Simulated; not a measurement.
# GeNH4 (doublet): PBE, r2SCAN, PBE0, B3LYP, wB97X-V over vertical spin and charge gaps and displaced geometries, cc-pVDZ, part 2 of 3

Gaussian basis; cc-pVDZ, all electrons in the functionals. The steps go on from the part before.

## Step 14: PBE0, charge 0, doublet

in.yaml reads:

```yaml
crystal:
  periodic: [false, false, false]
  atoms:
    - {symbol: Ge, position_ang: [0.041422, 0.000000, 0.323463]}
    - {symbol: N, position_ang: [-0.143010, 0.000000, -1.509253]}
    - {symbol: H, position_ang: [-0.692154, 1.274008, 0.817677]}
    - {symbol: H, position_ang: [-0.692154, -1.274008, 0.817677]}
    - {symbol: H, position_ang: [0.193213, 0.824355, -1.986759]}
    - {symbol: H, position_ang: [0.193213, -0.824355, -1.986759]}
basis:
  gaussian: {orbitals: cc-pVDZ}
magnetization: {spin_polarized: true, initial_magnetization: 1}
hamiltonian: {xc: {name: PBE0}}
output: {orbitals: {seedname: orbitals}}
```

Launch:

```bash
$ dft run in.yaml --threads 1 --pin off --events-out ev --progress --plain --max-ram 2393MiB
```

What it wrote, cut to the lines that bear on the results:

```text
Functional definition: PBE0
  name "PBE0"
  cite "Adamo & Barone, J. Chem. Phys. 110, 6158 (1999) doi:10.1063/1.478522"
  cite "Perdew, Burke & Ernzerhof, Phys. Rev. Lett. 77, 3865 (1996) doi:10.1103/PhysRevLett.77.3865"
  parent pbe
[...]
637 factors; integrals over basis functions are off by at most 8.7e-4 eV
[...]
mean field -58062.61638913 eV, -2133.7617960457 hartree, gradient 5.6e-5 eV, S^2 0.752753; 0 other end points of the search recorded, 0 dependent functions left out
reference -58062.61641286 eV, -2133.7617969177 hartree; 22, 21 occupied and 39, 40 virtual orbitals, 637 factors
Total energy: -58062.61641286 eV, -2133.7617969177 hartree
```

It took 4.3 s on 1 thread of Arm Neoverse N1, shared host.

From the report: ⟨S²⟩ of the determinant 0.753 (pure doublet: 0.75).

The fields below are evaluated on a grid from the run's orbitals.

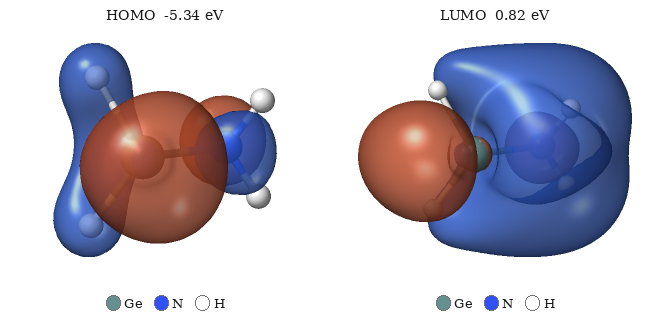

PBE0/cc-pVDZ orbitals (alpha spin) near the gap, drawn at the value that encloses 70 % of each; the two colours are the two signs.

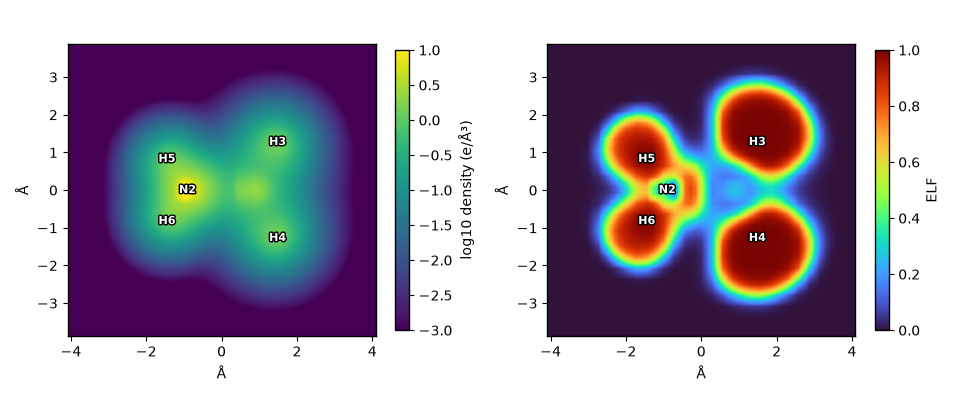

Density (left) and ELF (right) in a plane through or near 5 of the atoms.

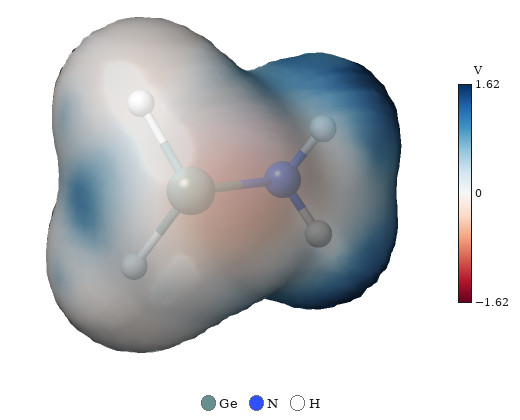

The potential that a unit positive charge feels on the 0.002 e/bohr³ surface, from -1.24 V near N2 to 1.62 V near H6.

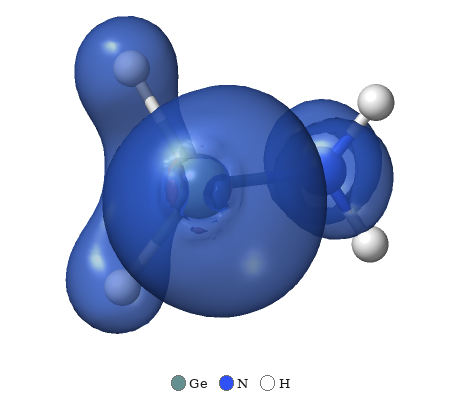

Spin density at ±0.02 e/Å³ (alpha excess blue, beta excess red).

## Step 15: PBE0, charge 0, quartet

Edit in.yaml of step 14 so:

```diff
@@ -11,4 +11,4 @@
   gaussian: {orbitals: cc-pVDZ}
-magnetization: {spin_polarized: true, initial_magnetization: 1}
+magnetization: {spin_polarized: true, initial_magnetization: 3}
 hamiltonian: {xc: {name: PBE0}}
-output: {orbitals: {seedname: orbitals}}
+output: {forces: true, orbitals: {seedname: orbitals}}
```

The command is unchanged.

What it wrote:

```text
Functional definition: PBE0
  name "PBE0"
  cite "Adamo & Barone, J. Chem. Phys. 110, 6158 (1999) doi:10.1063/1.478522"
  cite "Perdew, Burke & Ernzerhof, Phys. Rev. Lett. 77, 3865 (1996) doi:10.1103/PhysRevLett.77.3865"
  parent pbe
  parameter a = 0.25
  parameter kappa = 0.804
  parameter beta = 0.06672455060314922
  exchange = (1 - a)*pbe_x(kappa = kappa, mu = beta*pi^2/3) + a*exact_x
  correlation = pbe_c(beta = beta)
637 factors; integrals over basis functions are off by at most 8.7e-4 eV
mean field evaluation 1: about -58047.2880 eV, gradient 3.9e1 eV
mean field evaluation 2: about -57998.5995 eV, gradient 8.8e1 eV
mean field evaluation 4: about -58052.3441 eV, gradient 2.2e1 eV
mean field evaluation 8: about -58056.1698 eV, gradient 1.1e0 eV
mean field evaluation 16: about -58056.2701 eV, gradient 1.6e-3 eV
mean field evaluation 32: about -58054.6207 eV, gradient 8.1e-3 eV
mean field -58056.27011576 eV, -2133.5285748009 hartree, gradient 2.8e-5 eV, S^2 3.754520; 2 other end points of the search recorded, 0 dependent functions left out
the calculation of the forces begins
reference -58056.27014345 eV, -2133.5285758186 hartree; 23, 20 occupied and 38, 41 virtual orbitals, 637 factors
Total energy: -58056.27014345 eV, -2133.5285758186 hartree
Atom 0 at     0.041422     0.000000     0.323463 Å, force    -0.221726     0.000000     5.970042 eV/Å
Atom 1 at    -0.143010     0.000000    -1.509253 Å, force    -0.337187     0.000000    -2.580146 eV/Å
Atom 2 at    -0.692154     1.274008     0.817677 Å, force     0.186746    -0.000232    -0.233172 eV/Å
Atom 3 at    -0.692154    -1.274008     0.817677 Å, force     0.186746     0.000232    -0.233172 eV/Å
Atom 4 at     0.193213     0.824355    -1.986759 Å, force     0.092711     2.105618    -1.461776 eV/Å
Atom 5 at     0.193213    -0.824355    -1.986759 Å, force     0.092711    -2.105618    -1.461776 eV/Å
Dipole moment:    -0.034136    -0.000000    -0.439017 e Å
```

It took 12 s on 1 thread of Arm Neoverse N1, shared host.

From the report: ⟨S²⟩ of the determinant 3.755 (pure quartet: 3.75).

From charge 0, doublet: +612.3 kJ/mol.

## Step 16: PBE0, charge 1, singlet

Edit in.yaml of step 15 so:

```diff
@@ -11,4 +11,5 @@
   gaussian: {orbitals: cc-pVDZ}
-magnetization: {spin_polarized: true, initial_magnetization: 3}
+total_charge: 1
+magnetization: {spin_polarized: true, initial_magnetization: 0}
 hamiltonian: {xc: {name: PBE0}}
-output: {forces: true, orbitals: {seedname: orbitals}}
+output: {orbitals: {seedname: orbitals}}
```

The command is unchanged.

What it wrote, cut to the lines that bear on the results:

```text
Functional definition: PBE0
  name "PBE0"
  cite "Adamo & Barone, J. Chem. Phys. 110, 6158 (1999) doi:10.1063/1.478522"
  cite "Perdew, Burke & Ernzerhof, Phys. Rev. Lett. 77, 3865 (1996) doi:10.1103/PhysRevLett.77.3865"
  parent pbe
[...]
637 factors; integrals over basis functions are off by at most 8.7e-4 eV
[...]
mean field -58054.90723422 eV, -2133.4784898281 hartree, gradient 2.2e-5 eV, S^2 0.000000; 1 other end points of the search recorded, 0 dependent functions left out
reference -58054.90725562 eV, -2133.4784906144 hartree; 21, 21 occupied and 40, 40 virtual orbitals, 637 factors
Total energy: -58054.90725562 eV, -2133.4784906144 hartree
```

Run time: 4.8 s. Hardware: 1 thread of Arm Neoverse N1, shared host.

From the report: ⟨S²⟩ of the determinant 0.000 (pure singlet: 0.00).

From charge 0, doublet: +743.8 kJ/mol.

## Step 17: PBE0, charge 1, triplet

Edit in.yaml of step 16 so:

```diff
@@ -12,3 +12,3 @@
 total_charge: 1
-magnetization: {spin_polarized: true, initial_magnetization: 0}
+magnetization: {spin_polarized: true, initial_magnetization: 2}
 hamiltonian: {xc: {name: PBE0}}
```

The command is unchanged.

What it wrote, cut to the lines that bear on the results:

```text
Functional definition: PBE0
  name "PBE0"
  cite "Adamo & Barone, J. Chem. Phys. 110, 6158 (1999) doi:10.1063/1.478522"
  cite "Perdew, Burke & Ernzerhof, Phys. Rev. Lett. 77, 3865 (1996) doi:10.1103/PhysRevLett.77.3865"
  parent pbe
[...]
637 factors; integrals over basis functions are off by at most 8.7e-4 eV
[...]
mean field -58052.49226813 eV, -2133.3897414611 hartree, gradient 3.5e-5 eV, S^2 2.004558; 3 other end points of the search recorded, 0 dependent functions left out
reference -58052.49229091 eV, -2133.3897422984 hartree; 22, 20 occupied and 39, 41 virtual orbitals, 637 factors
Total energy: -58052.49229091 eV, -2133.3897422984 hartree
```

Wall time 9.5 s (1 thread of Arm Neoverse N1, shared host).

From the report: ⟨S²⟩ of the determinant 2.005 (pure triplet: 2.00).

From charge 0, doublet: +976.8 kJ/mol.

## Step 18: PBE0, displaced geometry v1

in.yaml reads:

```yaml
crystal:
  periodic: [false, false, false]
  atoms:
    - {symbol: Ge, position_ang: [0.043117, 0.002454, 0.327314]}
    - {symbol: N, position_ang: [-0.142149, -0.013689, -1.516555]}
    - {symbol: H, position_ang: [-0.643329, 1.319629, 0.767762]}
    - {symbol: H, position_ang: [-0.746105, -1.291202, 0.797564]}
    - {symbol: H, position_ang: [0.096876, 0.823341, -2.058361]}
    - {symbol: H, position_ang: [0.160588, -0.838387, -2.021177]}
basis:
  gaussian: {orbitals: cc-pVDZ}
magnetization: {spin_polarized: true, initial_magnetization: 1}
hamiltonian: {xc: {name: PBE0}}
output: {forces: true, orbitals: {seedname: orbitals}}
```

Launched as before.

What it wrote:

```text
Functional definition: PBE0
  name "PBE0"
  cite "Adamo & Barone, J. Chem. Phys. 110, 6158 (1999) doi:10.1063/1.478522"
  cite "Perdew, Burke & Ernzerhof, Phys. Rev. Lett. 77, 3865 (1996) doi:10.1103/PhysRevLett.77.3865"
  parent pbe
  parameter a = 0.25
  parameter kappa = 0.804
  parameter beta = 0.06672455060314922
  exchange = (1 - a)*pbe_x(kappa = kappa, mu = beta*pi^2/3) + a*exact_x
  correlation = pbe_c(beta = beta)
636 factors; integrals over basis functions are off by at most 1.0e-3 eV
mean field evaluation 1: about -58057.6105 eV, gradient 3.5e1 eV
mean field evaluation 2: about -58041.8672 eV, gradient 6.2e1 eV
mean field evaluation 4: about -58062.5120 eV, gradient 1.2e0 eV
mean field evaluation 8: about -58062.5914 eV, gradient 4.7e-2 eV
mean field evaluation 16: about -58062.5915 eV, gradient 7.4e-5 eV
mean field -58062.59145219 eV, -2133.7608796299 hartree, gradient 7.4e-5 eV, S^2 0.753015; 0 other end points of the search recorded, 0 dependent functions left out
the calculation of the forces begins
reference -58062.59147605 eV, -2133.7608805067 hartree; 22, 21 occupied and 39, 40 virtual orbitals, 636 factors
Total energy: -58062.59147605 eV, -2133.7608805067 hartree
Atom 0 at     0.043117     0.002454     0.327314 Å, force     0.014426    -0.430173    -0.214572 eV/Å
Atom 1 at    -0.142149    -0.013689    -1.516555 Å, force    -0.174186     0.411251    -0.093686 eV/Å
Atom 2 at    -0.643329     1.319629     0.767762 Å, force    -0.132858     0.036837     0.077660 eV/Å
Atom 3 at    -0.746105    -1.291202     0.797564 Å, force     0.160860     0.410219    -0.063137 eV/Å
Atom 4 at     0.096876     0.823341    -2.058361 Å, force     0.020251    -0.284199     0.317967 eV/Å
Atom 5 at     0.160588    -0.838387    -2.021177 Å, force     0.111507    -0.143936    -0.024233 eV/Å
Dipole moment:     0.155486     0.017162    -0.249289 e Å
```

Wall time 5.5 s (1 thread of Arm Neoverse N1, shared host).

From the report: ⟨S²⟩ of the determinant 0.753 (pure doublet: 0.75).

From charge 0, doublet: +2.4 kJ/mol.

## Step 19: PBE0, displaced geometry v2

in.yaml reads:

```yaml
crystal:
  periodic: [false, false, false]
  atoms:
    - {symbol: Ge, position_ang: [0.068849, 0.001819, 0.322990]}
    - {symbol: N, position_ang: [-0.280457, 0.010193, -1.498133]}
    - {symbol: H, position_ang: [-0.752981, 1.251777, 0.820617]}
    - {symbol: H, position_ang: [-0.669872, -1.351510, 0.838831]}
    - {symbol: H, position_ang: [0.112435, 0.727721, -2.068488]}
    - {symbol: H, position_ang: [0.245966, -0.900726, -2.049522]}
basis:
  gaussian: {orbitals: cc-pVDZ}
magnetization: {spin_polarized: true, initial_magnetization: 1}
hamiltonian: {xc: {name: PBE0}}
output: {orbitals: {seedname: orbitals}}
```

Same command.

What it wrote, cut to the lines that bear on the results:

```text
Functional definition: PBE0
  name "PBE0"
  cite "Adamo & Barone, J. Chem. Phys. 110, 6158 (1999) doi:10.1063/1.478522"
  cite "Perdew, Burke & Ernzerhof, Phys. Rev. Lett. 77, 3865 (1996) doi:10.1103/PhysRevLett.77.3865"
  parent pbe
[...]
636 factors; integrals over basis functions are off by at most 1.1e-3 eV
[...]
mean field -58062.07641970 eV, -2133.7419525349 hartree, gradient 2.6e-5 eV, S^2 0.753182; 0 other end points of the search recorded, 0 dependent functions left out
reference -58062.07644390 eV, -2133.7419534242 hartree; 22, 21 occupied and 39, 40 virtual orbitals, 636 factors
Total energy: -58062.07644390 eV, -2133.7419534242 hartree
```

Wall time 4.4 s (1 thread of Arm Neoverse N1, shared host).

From the report: ⟨S²⟩ of the determinant 0.753 (pure doublet: 0.75).

From charge 0, doublet: +52.1 kJ/mol.

The fields below are evaluated on a grid from the run's orbitals.

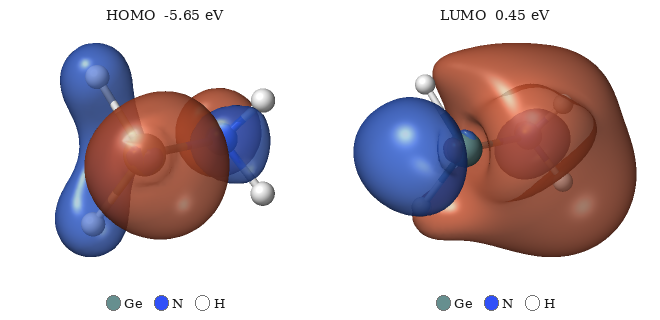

Frontier orbitals at PBE0/cc-pVDZ (alpha spin); each surface holds 70 % of the orbital's density, blue and red mark the sign.

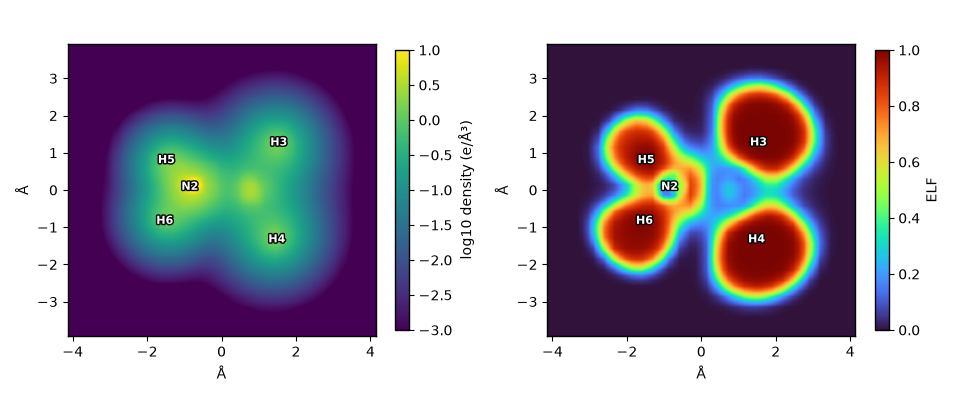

Density (left) and ELF (right) in a plane through or near 5 of the atoms.

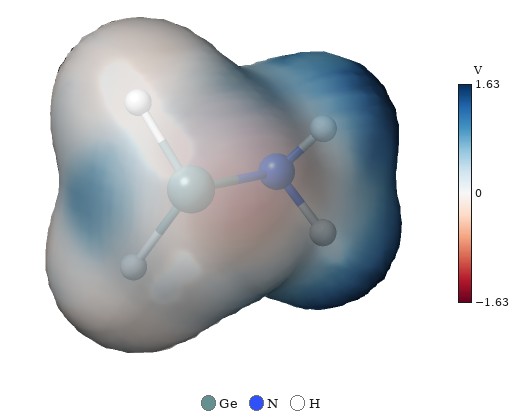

The potential that a unit positive charge feels on the 0.002 e/bohr³ surface, from -1.31 V near N2 to 1.63 V near H6.

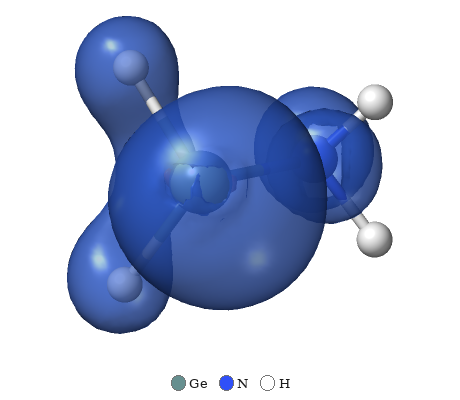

Spin density at ±0.02 e/Å³ (alpha excess blue, beta excess red).

## Step 20: B3LYP, charge 0, doublet

in.yaml reads:

```yaml
crystal:
  periodic: [false, false, false]
  atoms:
    - {symbol: Ge, position_ang: [0.041422, 0.000000, 0.323463]}
    - {symbol: N, position_ang: [-0.143010, 0.000000, -1.509253]}
    - {symbol: H, position_ang: [-0.692154, 1.274008, 0.817677]}
    - {symbol: H, position_ang: [-0.692154, -1.274008, 0.817677]}
    - {symbol: H, position_ang: [0.193213, 0.824355, -1.986759]}
    - {symbol: H, position_ang: [0.193213, -0.824355, -1.986759]}
basis:
  gaussian: {orbitals: cc-pVDZ}
magnetization: {spin_polarized: true, initial_magnetization: 1}
hamiltonian: {xc: {name: B3LYP}}
```

Launched as before.

What it wrote, cut to the lines that bear on the results:

```text
Functional definition: B3LYP
  name "B3LYP"
  cite "Stephens, Devlin, Chabalowski & Frisch, J. Phys. Chem. 98, 11623 (1994) doi:10.1021/j100096a001"
  cite "Becke, Phys. Rev. A 38, 3098 (1988) doi:10.1103/PhysRevA.38.3098"
  cite "Lee, Yang & Parr, Phys. Rev. B 37, 785 (1988) doi:10.1103/PhysRevB.37.785"
  cite "Vosko, Wilk & Nusair, Can. J. Phys. 58, 1200 (1980) doi:10.1139/p80-159"
[...]
637 factors; integrals over basis functions are off by at most 8.7e-4 eV
[...]
mean field -58072.87871199 eV, -2134.1389294548 hartree, gradient 3.8e-5 eV, S^2 0.752498; 0 other end points of the search recorded, 0 dependent functions left out
reference -58072.87892864 eV, -2134.1389374163 hartree; 22, 21 occupied and 39, 40 virtual orbitals, 637 factors
Total energy: -58072.87892864 eV, -2134.1389374163 hartree
```

Run time: 4.4 s. Hardware: 1 thread of Arm Neoverse N1, shared host.

From the report: ⟨S²⟩ of the determinant 0.752 (pure doublet: 0.75).

## Step 21: B3LYP, charge 0, quartet

Edit in.yaml of step 20 so:

```diff
@@ -11,3 +11,3 @@
   gaussian: {orbitals: cc-pVDZ}
-magnetization: {spin_polarized: true, initial_magnetization: 1}
+magnetization: {spin_polarized: true, initial_magnetization: 3}
 hamiltonian: {xc: {name: B3LYP}}
```

The command is unchanged.

What it wrote, cut to the lines that bear on the results:

```text
Functional definition: B3LYP
  name "B3LYP"
  cite "Stephens, Devlin, Chabalowski & Frisch, J. Phys. Chem. 98, 11623 (1994) doi:10.1021/j100096a001"
  cite "Becke, Phys. Rev. A 38, 3098 (1988) doi:10.1103/PhysRevA.38.3098"
  cite "Lee, Yang & Parr, Phys. Rev. B 37, 785 (1988) doi:10.1103/PhysRevB.37.785"
  cite "Vosko, Wilk & Nusair, Can. J. Phys. 58, 1200 (1980) doi:10.1139/p80-159"
[...]
637 factors; integrals over basis functions are off by at most 8.7e-4 eV
[...]
mean field -58066.44524403 eV, -2133.9025038677 hartree, gradient 4.8e-5 eV, S^2 3.753148; 4 other end points of the search recorded, 0 dependent functions left out
reference -58066.44547375 eV, -2133.9025123101 hartree; 23, 20 occupied and 38, 41 virtual orbitals, 637 factors
Total energy: -58066.44547375 eV, -2133.9025123101 hartree
```

Run time: 11 s. Hardware: 1 thread of Arm Neoverse N1, shared host.

From the report: ⟨S²⟩ of the determinant 3.753 (pure quartet: 3.75).

From charge 0, doublet: +620.7 kJ/mol.

## Step 22: B3LYP, charge 1, singlet

Edit in.yaml of step 21 so:

```diff
@@ -11,3 +11,4 @@
   gaussian: {orbitals: cc-pVDZ}
-magnetization: {spin_polarized: true, initial_magnetization: 3}
+total_charge: 1
+magnetization: {spin_polarized: true, initial_magnetization: 0}
 hamiltonian: {xc: {name: B3LYP}}
```

Same command.

What it wrote, cut to the lines that bear on the results:

```text
Functional definition: B3LYP
  name "B3LYP"
  cite "Stephens, Devlin, Chabalowski & Frisch, J. Phys. Chem. 98, 11623 (1994) doi:10.1021/j100096a001"
  cite "Becke, Phys. Rev. A 38, 3098 (1988) doi:10.1103/PhysRevA.38.3098"
  cite "Lee, Yang & Parr, Phys. Rev. B 37, 785 (1988) doi:10.1103/PhysRevB.37.785"
  cite "Vosko, Wilk & Nusair, Can. J. Phys. 58, 1200 (1980) doi:10.1139/p80-159"
[...]
637 factors; integrals over basis functions are off by at most 8.7e-4 eV
[...]
mean field -58065.19955074 eV, -2133.8567254838 hartree, gradient 6.1e-6 eV, S^2 0.000000; 1 other end points of the search recorded, 0 dependent functions left out
reference -58065.19974152 eV, -2133.8567324947 hartree; 21, 21 occupied and 40, 40 virtual orbitals, 637 factors
Total energy: -58065.19974152 eV, -2133.8567324947 hartree
```

Run time: 4.7 s. Hardware: 1 thread of Arm Neoverse N1, shared host.

From the report: ⟨S²⟩ of the determinant 0.000 (pure singlet: 0.00).

From charge 0, doublet: +740.9 kJ/mol.

## Step 23: B3LYP, charge 1, triplet

Edit in.yaml of step 22 so:

```diff
@@ -12,3 +12,3 @@
 total_charge: 1
-magnetization: {spin_polarized: true, initial_magnetization: 0}
+magnetization: {spin_polarized: true, initial_magnetization: 2}
 hamiltonian: {xc: {name: B3LYP}}
```

Launched as before.

What it wrote, cut to the lines that bear on the results:

```text
Functional definition: B3LYP
  name "B3LYP"
  cite "Stephens, Devlin, Chabalowski & Frisch, J. Phys. Chem. 98, 11623 (1994) doi:10.1021/j100096a001"
  cite "Becke, Phys. Rev. A 38, 3098 (1988) doi:10.1103/PhysRevA.38.3098"
  cite "Lee, Yang & Parr, Phys. Rev. B 37, 785 (1988) doi:10.1103/PhysRevB.37.785"
  cite "Vosko, Wilk & Nusair, Can. J. Phys. 58, 1200 (1980) doi:10.1139/p80-159"
[...]
637 factors; integrals over basis functions are off by at most 8.7e-4 eV
[...]
mean field -58062.63866295 eV, -2133.7626145934 hartree, gradient 2.6e-5 eV, S^2 2.003869; 4 other end points of the search recorded, 0 dependent functions left out
reference -58062.63885955 eV, -2133.7626218184 hartree; 22, 20 occupied and 39, 41 virtual orbitals, 637 factors
Total energy: -58062.63885955 eV, -2133.7626218184 hartree
```

Run time: 11 s. Hardware: 1 thread of Arm Neoverse N1, shared host.

From the report: ⟨S²⟩ of the determinant 2.004 (pure triplet: 2.00).

From charge 0, doublet: +988.0 kJ/mol.

## Step 24: B3LYP, displaced geometry v1

in.yaml reads:

```yaml
crystal:
  periodic: [false, false, false]
  atoms:
    - {symbol: Ge, position_ang: [0.043117, 0.002454, 0.327314]}
    - {symbol: N, position_ang: [-0.142149, -0.013689, -1.516555]}
    - {symbol: H, position_ang: [-0.643329, 1.319629, 0.767762]}
    - {symbol: H, position_ang: [-0.746105, -1.291202, 0.797564]}
    - {symbol: H, position_ang: [0.096876, 0.823341, -2.058361]}
    - {symbol: H, position_ang: [0.160588, -0.838387, -2.021177]}
basis:
  gaussian: {orbitals: cc-pVDZ}
magnetization: {spin_polarized: true, initial_magnetization: 1}
hamiltonian: {xc: {name: B3LYP}}
```

The command is unchanged.

What it wrote, cut to the lines that bear on the results:

```text
Functional definition: B3LYP
  name "B3LYP"
  cite "Stephens, Devlin, Chabalowski & Frisch, J. Phys. Chem. 98, 11623 (1994) doi:10.1021/j100096a001"
  cite "Becke, Phys. Rev. A 38, 3098 (1988) doi:10.1103/PhysRevA.38.3098"
  cite "Lee, Yang & Parr, Phys. Rev. B 37, 785 (1988) doi:10.1103/PhysRevB.37.785"
  cite "Vosko, Wilk & Nusair, Can. J. Phys. 58, 1200 (1980) doi:10.1139/p80-159"
[...]
636 factors; integrals over basis functions are off by at most 1.0e-3 eV
[...]
mean field -58072.86755707 eV, -2134.1385195189 hartree, gradient 8.8e-5 eV, S^2 0.752782; 0 other end points of the search recorded, 0 dependent functions left out
reference -58072.86777527 eV, -2134.1385275375 hartree; 22, 21 occupied and 39, 40 virtual orbitals, 636 factors
Total energy: -58072.86777527 eV, -2134.1385275375 hartree
```

It took 4.3 s on 1 thread of Arm Neoverse N1, shared host.

From the report: ⟨S²⟩ of the determinant 0.753 (pure doublet: 0.75).

From charge 0, doublet: +1.1 kJ/mol.

## Step 25: B3LYP, displaced geometry v2

in.yaml reads:

```yaml
crystal:
  periodic: [false, false, false]
  atoms:
    - {symbol: Ge, position_ang: [0.068849, 0.001819, 0.322990]}
    - {symbol: N, position_ang: [-0.280457, 0.010193, -1.498133]}
    - {symbol: H, position_ang: [-0.752981, 1.251777, 0.820617]}
    - {symbol: H, position_ang: [-0.669872, -1.351510, 0.838831]}
    - {symbol: H, position_ang: [0.112435, 0.727721, -2.068488]}
    - {symbol: H, position_ang: [0.245966, -0.900726, -2.049522]}
basis:
  gaussian: {orbitals: cc-pVDZ}
magnetization: {spin_polarized: true, initial_magnetization: 1}
hamiltonian: {xc: {name: B3LYP}}
```

Launched as before.

What it wrote, cut to the lines that bear on the results:

```text
Functional definition: B3LYP
  name "B3LYP"
  cite "Stephens, Devlin, Chabalowski & Frisch, J. Phys. Chem. 98, 11623 (1994) doi:10.1021/j100096a001"
  cite "Becke, Phys. Rev. A 38, 3098 (1988) doi:10.1103/PhysRevA.38.3098"
  cite "Lee, Yang & Parr, Phys. Rev. B 37, 785 (1988) doi:10.1103/PhysRevB.37.785"
  cite "Vosko, Wilk & Nusair, Can. J. Phys. 58, 1200 (1980) doi:10.1139/p80-159"
[...]
636 factors; integrals over basis functions are off by at most 1.1e-3 eV
[...]
mean field -58072.37900224 eV, -2134.1205654600 hartree, gradient 4.7e-5 eV, S^2 0.752971; 0 other end points of the search recorded, 0 dependent functions left out
reference -58072.37921928 eV, -2134.1205734361 hartree; 22, 21 occupied and 39, 40 virtual orbitals, 636 factors
Total energy: -58072.37921928 eV, -2134.1205734361 hartree
```

Run time: 4.3 s. Hardware: 1 thread of Arm Neoverse N1, shared host.

From the report: ⟨S²⟩ of the determinant 0.753 (pure doublet: 0.75).

From charge 0, doublet: +48.2 kJ/mol.

(Continued in part 3 of 3.)
